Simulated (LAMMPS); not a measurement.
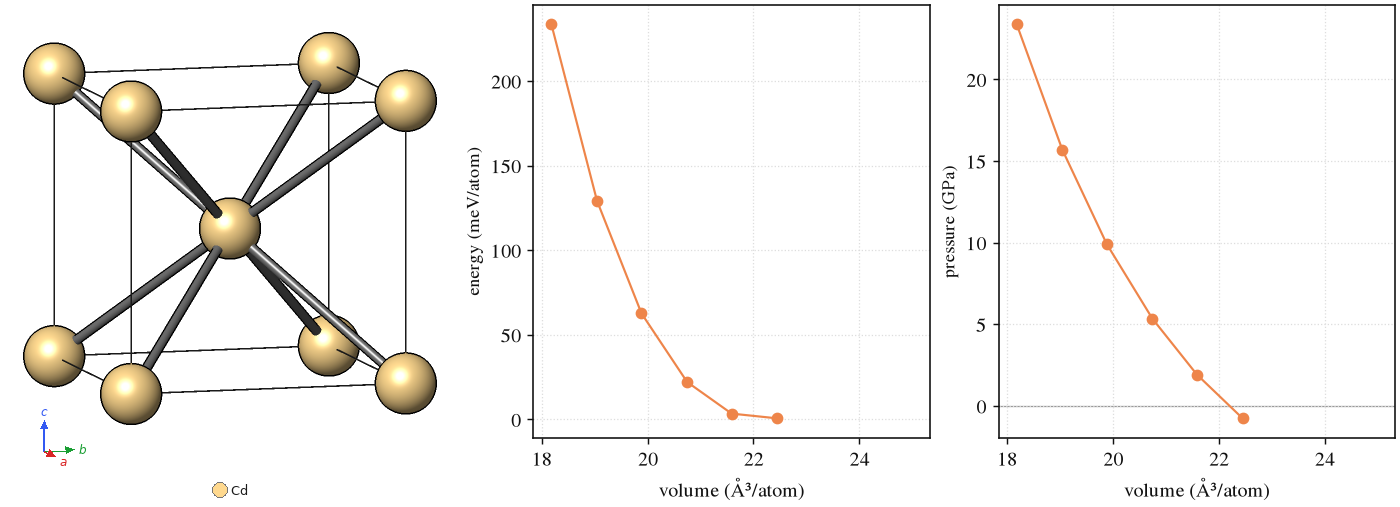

The picture above shows the energy and pressure against volume for Cd, space group Im-3m (No. 229). The conventional cell is drawn beside the plot.

Structure:
```yaml
crystal:
  lattice:
    - [-1.78432, 1.78432, 1.78432]
    - [1.78432, -1.78432, 1.78432]
    - [1.78432, 1.78432, -1.78432]
  atoms:
    - { symbol: Cd, position: [0.00000, 0.00000, 0.00000] }
```

Computed with LAMMPS 22 Jul 2025 update 4: interatomic potential or force field; energies at scaled volumes of the given cell, shape and fractions fixed unless a setting frees them, counted from the fit's minimum, third-order Birch-Murnaghan fit.

method analytic-bond-order; potentials CdZnTe_v2.bop.table.

The points at volume 23.29 Å³/atom, 24.13 Å³/atom and 25.00 Å³/atom are left out of the plot. What values does the calculation give there?

```
volume (Å³/atom)  energy (meV/atom)  pressure (GPa)
           23.29                 10           -2.74
           24.13                 29           -4.24
           25.00                 55           -5.38
```

The LAMMPS run behind this took 0.18 s (wall time) on one thread of Arm Neoverse V1. Command: `lmp -in in.lammps -log none -nocite`. The host was shared with other jobs.
